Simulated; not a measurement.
Geometry relaxation of C4H12GaO (part 1 of 2)

- system: C4H12GaO, multiplicity 2
- method: UKS PBE0-D4/def2-TZVP

The geometry is a transition state displaced along its imaginary mode. The reaction was set up to form H1–O6 and to break H1–C2 (atoms counted from 1 in the order of the input); sticks are drawn by distance alone. Figures and captions count atoms from 1; the log counts them from 0 in places.

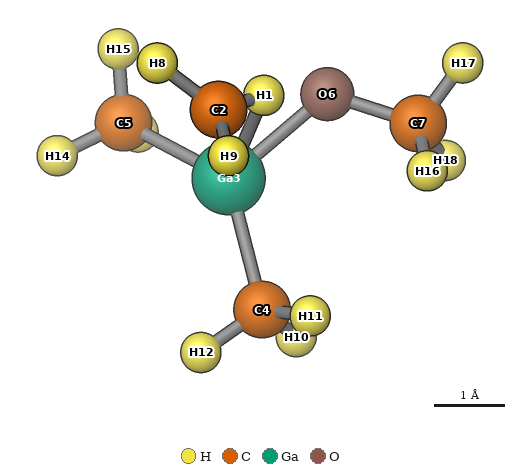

Figure 1. The structure as given in the input (ball-and-stick view, seen at a tilt; atoms are numbered from 1 in the order of the input). Sticks mark near contacts.

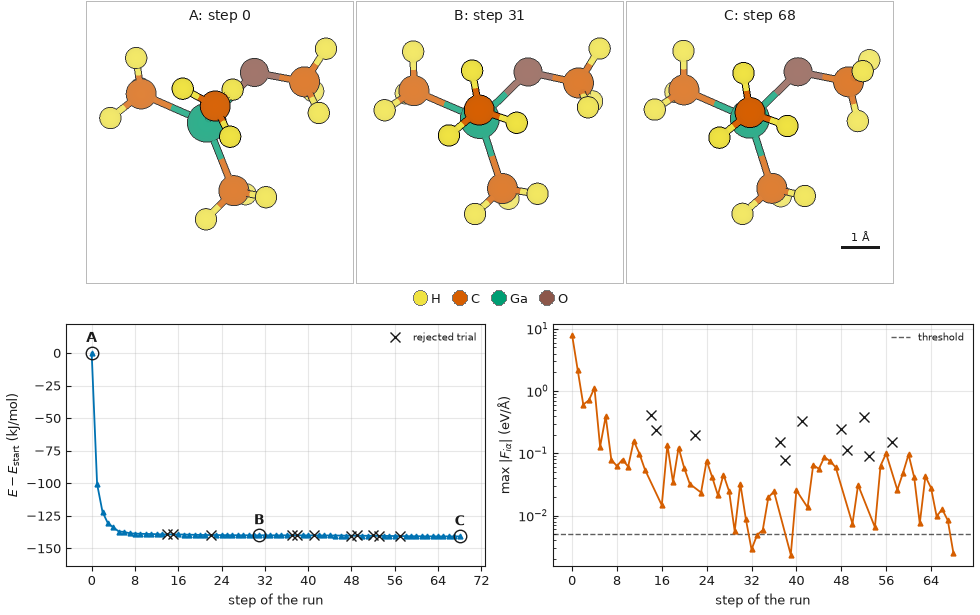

Figure 2. Frames of the relaxation (ball-and-stick view, seen at a tilt) above the curves, on which the letters mark them (the first geometry is step 0 here and step 1 in the log).

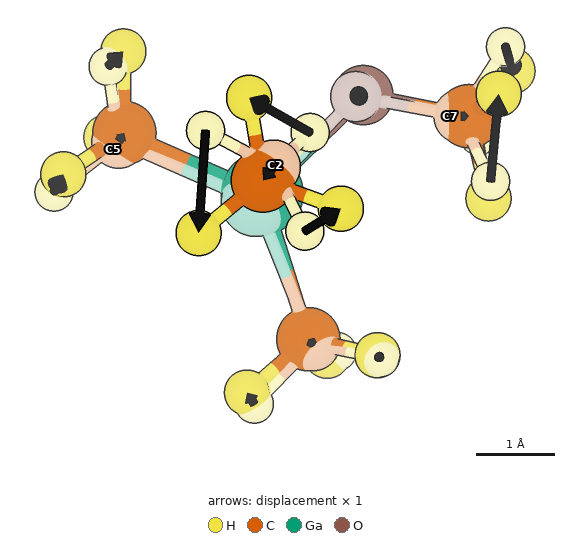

Figure 3. Start (faint) and end (solid) with the displacements as black arrows, at true length (ball-and-stick view, seen at a tilt). The two geometries are laid on each other by the best rigid fit. H8 moves most after the best rigid fit: 1.36 Å. Largest moves by element: H 1.36 Å, O 0.32 Å, C 0.23 Å, Ga 0.17 Å. Distances before and after: H1–Ga3 1.937 → 2.803 Å, H1–C2 0.941 → 1.082 Å, C2–Ga3 2.313 → 2.442 Å, Ga3–O6 1.872 → 1.818 Å. Among the angles that change: H1–C2–Ga3 55.2° → 97.9°, Ga3–C2–H8 117.8° → 96.7°, Ga3–C2–H9 117.1° → 98.1°. The energy falls by 140.7 kJ/mol in 68 geometry steps. The largest force component goes from 8 to 0.0025 eV/Å. The line search rejected the trial steps at points 14, 15, 22, 37, 38, 41, 48, 49 and more (counted from 0) and went back. (Atoms are counted from 1 in the order of the input.)

The input and output of the run follow.

Input:
```yaml
crystal:
  periodic: [false, false, false]
  atoms:
    - {symbol: H, position_ang: [0.544401, -1.193130, 0.646461]}
    - {symbol: C, position_ang: [-0.164365, -1.665719, 1.045657]}
    - {symbol: Ga, position_ang: [-0.314912, 0.491296, 0.224953]}
    - {symbol: C, position_ang: [-1.538588, 0.367396, -1.334805]}
    - {symbol: C, position_ang: [-0.387272, 1.610323, 1.863092]}
    - {symbol: O, position_ang: [1.443851, -0.058847, -0.101793]}
    - {symbol: C, position_ang: [1.878357, -0.403088, -1.373710]}
    - {symbol: H, position_ang: [-0.244278, -1.810417, 2.161033]}
    - {symbol: H, position_ang: [-0.800222, -2.451753, 0.546270]}
    - {symbol: H, position_ang: [-1.315498, 1.211654, -1.997129]}
    - {symbol: H, position_ang: [-1.389389, -0.553170, -1.895919]}
    - {symbol: H, position_ang: [-2.592629, 0.434279, -1.038273]}
    - {symbol: H, position_ang: [-0.103117, 2.621114, 1.575034]}
    - {symbol: H, position_ang: [-1.382381, 1.647339, 2.307485]}
    - {symbol: H, position_ang: [0.322062, 1.265388, 2.604389]}
    - {symbol: H, position_ang: [1.229794, -1.155411, -1.874150]}
    - {symbol: H, position_ang: [2.884813, -0.833171, -1.309413]}
    - {symbol: H, position_ang: [1.929372, 0.475716, -2.049082]}
basis:
  gaussian: {orbitals: def2-TZVP}
magnetization: {spin_polarized: true, initial_magnetization: 1}
hamiltonian: {xc: pbe0, dispersion: d4}
relax: {f_tol: 0.005, max_steps: 200}
```

Command:
```bash
dft run in.yaml --threads 4 --pin off --events-out ev --progress --plain --max-ram 66560MiB --backend cuda --devices 0, --max-vram 37GiB
```

Log:
```
Functional definition: PBE0
  name "PBE0"
  cite "Adamo & Barone, J. Chem. Phys. 110, 6158 (1999) doi:10.1063/1.478522"
  cite "Perdew, Burke & Ernzerhof, Phys. Rev. Lett. 77, 3865 (1996) doi:10.1103/PhysRevLett.77.3865"
  parent pbe
  parameter a = 0.25
  parameter kappa = 0.804
  parameter beta = 0.06672455060314922
  exchange = (1 - a)*pbe_x(kappa = kappa, mu = beta*pi^2/3) + a*exact_x
  correlation = pbe_c(beta = beta)
1812 factors; their error is unknown
mean field evaluation 1: about -58736.9301 eV, gradient 6.5e1 eV
mean field evaluation 2: about -58722.1541 eV, gradient 8.9e1 eV
mean field evaluation 4: about -58754.1337 eV, gradient 3.5e0 eV
mean field evaluation 8: about -58754.1854 eV, gradient 4.5e-1 eV
mean field evaluation 16: about -58754.3563 eV, gradient 9.8e-4 eV
mean field -58754.35627440 eV, -2159.1827679510 hartree, gradient 5.8e-5 eV, S^2 0.754243; 0 other end points of the search recorded, 0 dependent functions left out
the calculation of the forces begins
reference -58754.35631442 eV, -2159.1827694219 hartree; 38, 37 occupied and 237, 238 virtual orbitals, 1812 factors
relax step   1: F+E_penalty+E_count = -58754.68794182 eV  Δ(F+E_penalty+E_count) = +0.000e0 eV  max|allowed force component| = 8.016e0 eV/Å  Δτ_max = 0.0000 Å  (35 SCF iters, accepted)
these checks for a lower state are left out or cut short: starts, cluster_reference, orbital_swaps, neighbouring_geometries, increment
1812 factors; their error is unknown
mean field -58755.39828898 eV, -2159.2210612805 hartree, gradient 1.5e-5 eV, S^2 0.754545; 0 other end points of the search recorded, 0 dependent functions left out
[... from here on the field's lines of each further geometry are left out, up to the last ...]
relax step   2: F+E_penalty+E_count = -58755.72997868 eV  Δ(F+E_penalty+E_count) = -1.042e0 eV  max|allowed force component| = 2.196e0 eV/Å  Δτ_max = 0.1906 Å  (41 SCF iters, accepted)
relax step   3: F+E_penalty+E_count = -58755.95169907 eV  Δ(F+E_penalty+E_count) = -2.217e-1 eV  max|allowed force component| = 6.074e-1 eV/Å  Δτ_max = 0.2000 Å  (35 SCF iters, accepted)
relax step   4: F+E_penalty+E_count = -58756.04247667 eV  Δ(F+E_penalty+E_count) = -9.078e-2 eV  max|allowed force component| = 7.105e-1 eV/Å  Δτ_max = 0.1961 Å  (36 SCF iters, accepted)
relax step   5: F+E_penalty+E_count = -58756.07389395 eV  Δ(F+E_penalty+E_count) = -3.142e-2 eV  max|allowed force component| = 1.120e0 eV/Å  Δτ_max = 0.1922 Å  (35 SCF iters, accepted)
relax step   6: F+E_penalty+E_count = -58756.10793081 eV  Δ(F+E_penalty+E_count) = -3.404e-2 eV  max|allowed force component| = 1.276e-1 eV/Å  Δτ_max = 0.2000 Å  (36 SCF iters, accepted)
relax step   7: F+E_penalty+E_count = -58756.11072163 eV  Δ(F+E_penalty+E_count) = -2.791e-3 eV  max|allowed force component| = 3.910e-1 eV/Å  Δτ_max = 0.0451 Å  (36 SCF iters, accepted)
relax step   8: F+E_penalty+E_count = -58756.12190896 eV  Δ(F+E_penalty+E_count) = -1.119e-2 eV  max|allowed force component| = 7.922e-2 eV/Å  Δτ_max = 0.1037 Å  (36 SCF iters, accepted)
relax step   9: F+E_penalty+E_count = -58756.12444709 eV  Δ(F+E_penalty+E_count) = -2.538e-3 eV  max|allowed force component| = 6.225e-2 eV/Å  Δτ_max = 0.0483 Å  (36 SCF iters, accepted)
relax step  10: F+E_penalty+E_count = -58756.12598809 eV  Δ(F+E_penalty+E_count) = -1.541e-3 eV  max|allowed force component| = 7.953e-2 eV/Å  Δτ_max = 0.0775 Å  (37 SCF iters, accepted)
relax step  11: F+E_penalty+E_count = -58756.12696434 eV  Δ(F+E_penalty+E_count) = -9.762e-4 eV  max|allowed force component| = 6.108e-2 eV/Å  Δτ_max = 0.0394 Å  (36 SCF iters, accepted)
relax step  12: F+E_penalty+E_count = -58756.12783307 eV  Δ(F+E_penalty+E_count) = -8.687e-4 eV  max|allowed force component| = 1.581e-1 eV/Å  Δτ_max = 0.0944 Å  (33 SCF iters, accepted)
relax step  13: F+E_penalty+E_count = -58756.12910439 eV  Δ(F+E_penalty+E_count) = -1.271e-3 eV  max|allowed force component| = 9.924e-2 eV/Å  Δτ_max = 0.0365 Å  (34 SCF iters, accepted)
relax step  14: F+E_penalty+E_count = -58756.13044206 eV  Δ(F+E_penalty+E_count) = -1.338e-3 eV  max|allowed force component| = 5.466e-2 eV/Å  Δτ_max = 0.0647 Å  (35 SCF iters, accepted)
relax step  15: F+E_penalty+E_count = -58756.12448802 eV  Δ(F+E_penalty+E_count) = +5.954e-3 eV  max|allowed force component| = 4.104e-1 eV/Å  Δτ_max = 0.1729 Å  (35 SCF iters, rejected (line search))
relax step  16: F+E_penalty+E_count = -58756.12382533 eV  Δ(F+E_penalty+E_count) = +6.617e-3 eV  max|allowed force component| = 2.364e-1 eV/Å  Δτ_max = 0.0864 Å  (35 SCF iters, rejected (line search))
relax step  17: F+E_penalty+E_count = -58756.13129106 eV  Δ(F+E_penalty+E_count) = -8.490e-4 eV  max|allowed force component| = 1.469e-2 eV/Å  Δτ_max = 0.0432 Å  (36 SCF iters, accepted)
relax step  18: F+E_penalty+E_count = -58756.13198772 eV  Δ(F+E_penalty+E_count) = -6.967e-4 eV  max|allowed force component| = 1.367e-1 eV/Å  Δτ_max = 0.0984 Å  (34 SCF iters, accepted)
relax step  19: F+E_penalty+E_count = -58756.13336226 eV  Δ(F+E_penalty+E_count) = -1.375e-3 eV  max|allowed force component| = 3.457e-2 eV/Å  Δτ_max = 0.0289 Å  (37 SCF iters, accepted)
relax step  20: F+E_penalty+E_count = -58756.13398829 eV  Δ(F+E_penalty+E_count) = -6.260e-4 eV  max|allowed force component| = 1.239e-1 eV/Å  Δτ_max = 0.0843 Å  (35 SCF iters, accepted)
relax step  21: F+E_penalty+E_count = -58756.13494314 eV  Δ(F+E_penalty+E_count) = -9.548e-4 eV  max|allowed force component| = 5.793e-2 eV/Å  Δτ_max = 0.0326 Å  (37 SCF iters, accepted)
relax step  22: F+E_penalty+E_count = -58756.13571342 eV  Δ(F+E_penalty+E_count) = -7.703e-4 eV  max|allowed force component| = 3.217e-2 eV/Å  Δτ_max = 0.0561 Å  (35 SCF iters, accepted)
relax step  23: F+E_penalty+E_count = -58756.13489948 eV  Δ(F+E_penalty+E_count) = +8.139e-4 eV  max|allowed force component| = 1.969e-1 eV/Å  Δτ_max = 0.1255 Å  (36 SCF iters, rejected (line search))
relax step  24: F+E_penalty+E_count = -58756.13584482 eV  Δ(F+E_penalty+E_count) = -1.314e-4 eV  max|allowed force component| = 2.347e-2 eV/Å  Δτ_max = 0.0217 Å  (38 SCF iters, accepted)
relax step  25: F+E_penalty+E_count = -58756.13655336 eV  Δ(F+E_penalty+E_count) = -7.085e-4 eV  max|allowed force component| = 7.612e-2 eV/Å  Δτ_max = 0.0828 Å  (36 SCF iters, accepted)
relax step  26: F+E_penalty+E_count = -58756.13697713 eV  Δ(F+E_penalty+E_count) = -4.238e-4 eV  max|allowed force component| = 4.110e-2 eV/Å  Δτ_max = 0.0245 Å  (36 SCF iters, accepted)
relax step  27: F+E_penalty+E_count = -58756.13734350 eV  Δ(F+E_penalty+E_count) = -3.664e-4 eV  max|allowed force component| = 2.132e-2 eV/Å  Δτ_max = 0.0383 Å  (36 SCF iters, accepted)
relax step  28: F+E_penalty+E_count = -58756.13757712 eV  Δ(F+E_penalty+E_count) = -2.336e-4 eV  max|allowed force component| = 4.535e-2 eV/Å  Δτ_max = 0.0595 Å  (35 SCF iters, accepted)
relax step  29: F+E_penalty+E_count = -58756.13771046 eV  Δ(F+E_penalty+E_count) = -1.333e-4 eV  max|allowed force component| = 2.461e-2 eV/Å  Δτ_max = 0.0103 Å  (37 SCF iters, accepted)
relax step  30: F+E_penalty+E_count = -58756.13785935 eV  Δ(F+E_penalty+E_count) = -1.489e-4 eV  max|allowed force component| = 5.619e-3 eV/Å  Δτ_max = 0.0279 Å  (35 SCF iters, accepted)
relax step  31: F+E_penalty+E_count = -58756.13791228 eV  Δ(F+E_penalty+E_count) = -5.293e-5 eV  max|allowed force component| = 3.256e-2 eV/Å  Δτ_max = 0.0440 Å  (35 SCF iters, accepted)
relax step  32: F+E_penalty+E_count = -58756.13798921 eV  Δ(F+E_penalty+E_count) = -7.693e-5 eV  max|allowed force component| = 8.670e-3 eV/Å  Δτ_max = 0.0036 Å  (30 SCF iters, accepted)
relax step  33: F+E_penalty+E_count = -58756.13801304 eV  Δ(F+E_penalty+E_count) = -2.382e-5 eV  max|allowed force component| = 2.869e-3 eV/Å  Δτ_max = 0.0074 Å  (36 SCF iters, accepted)
relax step  34: F+E_penalty+E_count = -58756.13804399 eV  Δ(F+E_penalty+E_count) = -3.095e-5 eV  max|allowed force component| = 4.892e-3 eV/Å  Δτ_max = 0.0172 Å  (35 SCF iters, accepted)
relax step  35: F+E_penalty+E_count = -58756.13806750 eV  Δ(F+E_penalty+E_count) = -2.351e-5 eV  max|allowed force component| = 5.856e-3 eV/Å  Δτ_max = 0.0158 Å  (35 SCF iters, accepted)
relax step  36: F+E_penalty+E_count = -58756.13810285 eV  Δ(F+E_penalty+E_count) = -3.535e-5 eV  max|allowed force component| = 1.954e-2 eV/Å  Δτ_max = 0.0273 Å  (34 SCF iters, accepted)
relax step  37: F+E_penalty+E_count = -58756.13814868 eV  Δ(F+E_penalty+E_count) = -4.583e-5 eV  max|allowed force component| = 2.445e-2 eV/Å  Δτ_max = 0.0139 Å  (35 SCF iters, accepted)
relax step  38: F+E_penalty+E_count = -58756.13757766 eV  Δ(F+E_penalty+E_count) = +5.710e-4 eV  max|allowed force component| = 1.506e-1 eV/Å  Δτ_max = 0.0939 Å  (35 SCF iters, rejected (line search))
relax step  39: F+E_penalty+E_count = -58756.13715684 eV  Δ(F+E_penalty+E_count) = +9.918e-4 eV  max|allowed force component| = 7.914e-2 eV/Å  Δτ_max = 0.0140 Å  (39 SCF iters, rejected (line search))
relax step  40: F+E_penalty+E_count = -58756.13821888 eV  Δ(F+E_penalty+E_count) = -7.020e-5 eV  max|allowed force component| = 2.356e-3 eV/Å  Δτ_max = 0.0068 Å  (30 SCF iters, accepted)
relax step  41: F+E_penalty+E_count = -58756.13848055 eV  Δ(F+E_penalty+E_count) = -2.617e-4 eV  max|allowed force component| = 2.546e-2 eV/Å  Δτ_max = 0.0544 Å  (34 SCF iters, accepted)
relax step  42: F+E_penalty+E_count = -58756.13385814 eV  Δ(F+E_penalty+E_count) = +4.622e-3 eV  max|allowed force component| = 3.290e-1 eV/Å  Δτ_max = 0.1443 Å  (35 SCF iters, rejected (line search))
relax step  43: F+E_penalty+E_count = -58756.13863725 eV  Δ(F+E_penalty+E_count) = -1.567e-4 eV  max|allowed force component| = 1.352e-2 eV/Å  Δτ_max = 0.0213 Å  (35 SCF iters, accepted)
relax step  44: F+E_penalty+E_count = -58756.13893667 eV  Δ(F+E_penalty+E_count) = -2.994e-4 eV  max|allowed force component| = 6.505e-2 eV/Å  Δτ_max = 0.0734 Å  (35 SCF iters, accepted)
relax step  45: F+E_penalty+E_count = -58756.13922499 eV  Δ(F+E_penalty+E_count) = -2.883e-4 eV  max|allowed force component| = 5.628e-2 eV/Å  Δτ_max = 0.0316 Å  (36 SCF iters, accepted)
relax step  46: F+E_penalty+E_count = -58756.13967902 eV  Δ(F+E_penalty+E_count) = -4.540e-4 eV  max|allowed force component| = 8.694e-2 eV/Å  Δτ_max = 0.0760 Å  (34 SCF iters, accepted)
relax step  47: F+E_penalty+E_count = -58756.14016203 eV  Δ(F+E_penalty+E_count) = -4.830e-4 eV  max|allowed force component| = 7.475e-2 eV/Å  Δτ_max = 0.0356 Å  (35 SCF iters, accepted)
relax step  48: F+E_penalty+E_count = -58756.14099107 eV  Δ(F+E_penalty+E_count) = -8.290e-4 eV  max|allowed force component| = 5.987e-2 eV/Å  Δτ_max = 0.0622 Å  (35 SCF iters, accepted)
relax step  49: F+E_penalty+E_count = -58756.13971810 eV  Δ(F+E_penalty+E_count) = +1.273e-3 eV  max|allowed force component| = 2.496e-1 eV/Å  Δτ_max = 0.1279 Å  (34 SCF iters, rejected (line search))
relax step  50: F+E_penalty+E_count = -58756.13888375 eV  Δ(F+E_penalty+E_count) = +2.107e-3 eV  max|allowed force component| = 1.134e-1 eV/Å  Δτ_max = 0.0514 Å  (36 SCF iters, rejected (line search))
relax step  51: F+E_penalty+E_count = -58756.14146765 eV  Δ(F+E_penalty+E_count) = -4.766e-4 eV  max|allowed force component| = 7.393e-3 eV/Å  Δτ_max = 0.0251 Å  (37 SCF iters, accepted)
relax step  52: F+E_penalty+E_count = -58756.14222245 eV  Δ(F+E_penalty+E_count) = -7.548e-4 eV  max|allowed force component| = 3.104e-2 eV/Å  Δτ_max = 0.0693 Å  (35 SCF iters, accepted)
relax step  53: F+E_penalty+E_count = -58756.13716083 eV  Δ(F+E_penalty+E_count) = +5.062e-3 eV  max|allowed force component| = 3.776e-1 eV/Å  Δτ_max = 0.1474 Å  (35 SCF iters, rejected (line search))
```

The PBE0-D4/def2-TZVP run behind this (18 atoms in its input) needed 3.6 min (wall time) on one NVIDIA H100 GPU, with 4 threads of AMD EPYC 7R13. The host and GPU were shared with other jobs. The program was a development build.
